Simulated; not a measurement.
# BaWO₄: reflectivity and absorption

BaWO₄ (space group I4₁/a, No. 88); a = 5.630 Å and c = 12.750 Å. The program computed the response with PBEsol, from independent transitions between the bands, on a mesh of 6 × 6 × 6 k-points with the bands interpolated in between, with Gaussian lines of 0.17 eV full width. The curves follow from the dielectric function for the field along the optic axis.

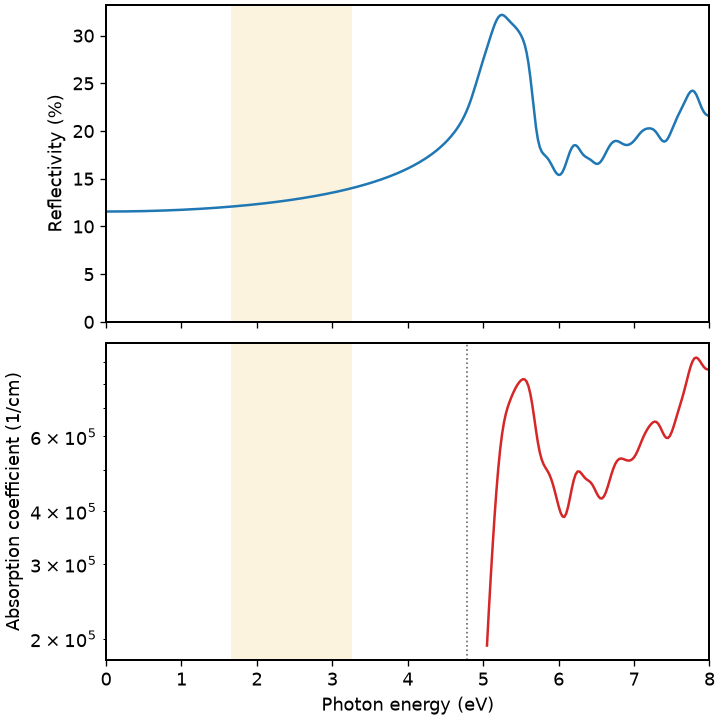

At normal incidence a surface in air reflects 12.3 % of light of 2.0 eV. In the range shown reflectivity peaks at 5.2 eV with 32 %. The dotted line marks the smallest vertical gap, 4.79 eV. The absorption curve is drawn from 5.0 eV on, since nearer the gap the width of the lines shapes it. At 6.0 eV the coefficient is 410000 per cm, so the intensity falls to 1/e within 24.4 nm. Visible light is shaded. All of it lies below the calculated gap, so a perfect crystal would be colourless at this level.

No excitons are included, and in a crystal with so wide a gap they dominate the measured onset. Local fields are left out too. PBEsol as a rule gives too small a gap, so direct absorption probably starts at a higher energy in the real crystal. Spin–orbit coupling, sizeable for W, isn't included.

Run time: 79 s on 8 threads of Intel Xeon at 2.70GHz, shared host (SCF, optical response and bands, PBEsol, BaWO4, 12 atoms, k-mesh 5×5×5, cutoff 420 eV, dense mesh 6×6×6).
